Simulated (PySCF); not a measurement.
# MgO (magnesium oxide): B3LYP/STO-3G

Aim: the vertical singlet–triplet gap of MgO (magnesium oxide) at B3LYP/STO-3G, from 2 runs. 

Program for the calculation: PySCF 2.14.0.

## (1) The structure to begin with

MgO: 2 atoms, total charge 0, spin state singlet. SMILES: `[O]=[Mg]`. Geometry: a GFN2-xTB relaxation, a rough one for these elements and not checked as a minimum.

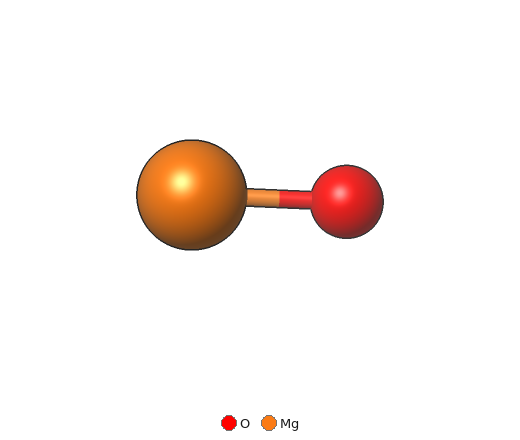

Viewed from a chosen angle; oxygen red, magnesium orange.

## (2) The energy at B3LYP/STO-3G

File calc.py:

```python
# magnesium oxide
from pyscf import gto, dft

system = gto.M(
    atom='''
O      0.000000     0.000000     0.000000
Mg     0.000000     0.000000     3.102874
''',
    spin=0,
    verbose=4,
    max_memory=1860,
    unit='bohr',
    charge=0,
    basis='sto-3g',
)

mf = dft.RKS(system, xc='b3lyp')
mf.grids.level = 5
mf.conv_tol = 1e-10
mf.kernel()
if not mf.converged:
    mf = mf.newton().run(mf.mo_coeff, mf.mo_occ)

e_tot = mf.e_tot
print('E = %.10f Eh' % e_tot)
```

Started as:

```
$ OMP_NUM_THREADS=1 python calc.py
```

What it wrote:

```text
PySCF version 2.14.0

[INPUT] num. atoms = 2
[INPUT] num. electrons = 20
[INPUT] charge = 0
[INPUT] spin (= nelec alpha-beta = 2S) = 0
[INPUT] symmetry False subgroup None
[INPUT] Mole.unit = bohr
[INPUT] Symbol           X                Y                Z      unit          X                Y                Z       unit  Magmom
[INPUT]  1 O      0.000000000000   0.000000000000   0.000000000000 AA    0.000000000000   0.000000000000   0.000000000000 Bohr   0.0
[INPUT]  2 Mg     0.000000000000   0.000000000000   1.641970209156 AA    0.000000000000   0.000000000000   3.102874000000 Bohr   0.0

nuclear repulsion = 30.9390584342129
number of shells = 8
number of NR pGTOs = 42
number of NR cGTOs = 14
basis = sto-3g
ecp = {}

******** <class 'pyscf.dft.rks.RKS'> ********
method = RKS
initial guess = minao
damping factor = 0
level_shift factor = 0
DIIS = <class 'pyscf.scf.diis.CDIIS'>
diis_start_cycle = 1
diis_space = 8
diis_damp = 0
SCF conv_tol = 1e-10
SCF conv_tol_grad = None
SCF max_cycles = 50
direct_scf = True
direct_scf_tol = 1e-13
XC library pyscf.dft.libxc version 7.0.0
    S. Lehtola, C. Steigemann, M. J.T. Oliveira, and M. A.L. Marques.,  SoftwareX 7, 1–5 (2018)
XC functionals = b3lyp
    P. J. Stephens, F. J. Devlin, C. F. Chabalowski, and M. J. Frisch.,  J. Phys. Chem. 98, 11623 (1994)
radial grids:
    Treutler-Ahlrichs [JCP 102, 346 (1995); DOI:10.1063/1.469408] (M4) radial grids

becke partition: Becke, JCP 88, 2547 (1988); DOI:10.1063/1.454033
pruning grids: <function nwchem_prune>
grids dens level: 5
symmetrized grids: False
atomic radii adjust function: <function treutler_atomic_radii_adjust>
small_rho_cutoff = 0
Set gradient conv threshold to 1e-05
Initial guess from minao.
tot grids = 84624
init E= -271.480285461155
  HOMO = -0.420671413022407  LUMO = -0.0584040634717889  gap/eV = 9.85780
cycle= 1 E= -271.058411496619  delta_E= 0.422  |g|= 0.837  |ddm|= 2.43
  HOMO = 0.193951727706144  LUMO = 0.430967886083819  gap/eV = 6.44954
cycle= 2 E= -263.237957541072  delta_E= 7.82  |g|= 3.52  |ddm|= 5.83
  HOMO = 0.129612690996921  LUMO = 0.160160638692422  gap/eV = 0.83125
cycle= 3 E= -271.250239880756  delta_E= -8.01  |g|= 1.06  |ddm|= 4.36
  HOMO = 0.122585184614266  LUMO = 0.165749254003971  gap/eV = 1.17455
cycle= 4 E= -271.007507742907  delta_E= 0.243  |g|= 1.39  |ddm|= 0.402
  HOMO = 0.0571782267829302  LUMO = 0.134050918769108  gap/eV = 2.09181
cycle= 5 E= -271.555857278195  delta_E= -0.548  |g|= 0.293  |ddm|= 1.23
  HOMO = 0.00323672860952498  LUMO = 0.12238382706325  gap/eV = 3.24216
cycle= 6 E= -271.579956435072  delta_E= -0.0241  |g|= 0.116  |ddm|= 0.56
  HOMO = 0.0183442615062533  LUMO = 0.125467221392975  gap/eV = 2.91496
cycle= 7 E= -271.585297442946  delta_E= -0.00534  |g|= 0.00127  |ddm|= 0.175
  HOMO = 0.0183986958256205  LUMO = 0.125391157731853  gap/eV = 2.91141
cycle= 8 E= -271.58529794266  delta_E= -5e-07  |g|= 0.000128  |ddm|= 0.00205
  HOMO = 0.0184035841552749  LUMO = 0.125400447409113  gap/eV = 2.91153
cycle= 9 E= -271.585297953431  delta_E= -1.08e-08  |g|= 3.99e-05  |ddm|= 0.000356
  HOMO = 0.0183945704588446  LUMO = 0.125399892585718  gap/eV = 2.91176
cycle= 10 E= -271.585297954209  delta_E= -7.78e-10  |g|= 7.44e-06  |ddm|= 8.76e-05
  HOMO = 0.018395272036878  LUMO = 0.125399977420597  gap/eV = 2.91175
cycle= 11 E= -271.58529795423  delta_E= -2.03e-11  |g|= 1.52e-06  |ddm|= 1.44e-05
  HOMO = 0.0183944236927164  LUMO = 0.12539983819182  gap/eV = 2.91177
Extra cycle  E= -271.585297954215  delta_E= 1.47e-11  |g|= 6.43e-06  |ddm|= 1.16e-05
converged SCF energy = -271.585297954215
E = -271.5852979542 Eh
```

It took 1.4 s on 1 thread of Arm Neoverse V2, shared host; peak memory 0.16 GiB.

## (3) The triplet at the same level

File input.py:

```python
from pyscf import gto, dft

system = gto.M(
    atom='''
O    0.000000   0.000000   0.000000
Mg   0.000000   0.000000   1.641970
''',
    verbose=3,
    basis='sto-3g',
    spin=2,
    max_memory=1860,
    charge=0,
)

calc0 = dft.UKS(system, xc='b3lyp')
calc0.grids.level = 5
calc0.conv_tol = 1e-10
calc0.kernel()
if not calc0.converged:
    calc0 = calc0.newton().run(calc0.mo_coeff, calc0.mo_occ)

e_final = calc0.e_tot
print(f'total energy: {e_final:.8f} hartree')
```

Started as:

```
$ OMP_NUM_THREADS=1 python input.py
```

What it wrote:

```text
WARN: HOMO -0.0584040509313268 >= LUMO -0.420671453796594

converged SCF energy = -271.575951324904  <S^2> = 2.0024157  2S+1 = 3.00161
total energy: -271.57595132 hartree
```

Run time: 1.8 s. Hardware: 1 thread of Arm Neoverse V2, shared host; peak memory 0.17 GiB.

## (4) Summary of results

At B3LYP/STO-3G:

| quantity | value |
| --- | --- |
| singlet: total energy | -271.58530 Eh |
| singlet: dipole moment | 4.73 D |
| singlet: HOMO energy | 0.50 eV |
| singlet: LUMO energy | 3.41 eV |
| singlet: HOMO–LUMO gap | 2.91 eV |
| triplet: total energy | -271.57595 Eh |
| triplet: dipole moment | 2.44 D |
| triplet: ⟨S²⟩ | 2.002 |
| vertical energy of the triplet above the singlet | 0.254 eV |

What this shows: At this shape the triplet lies 0.25 eV (24.5 kJ/mol) above the singlet.
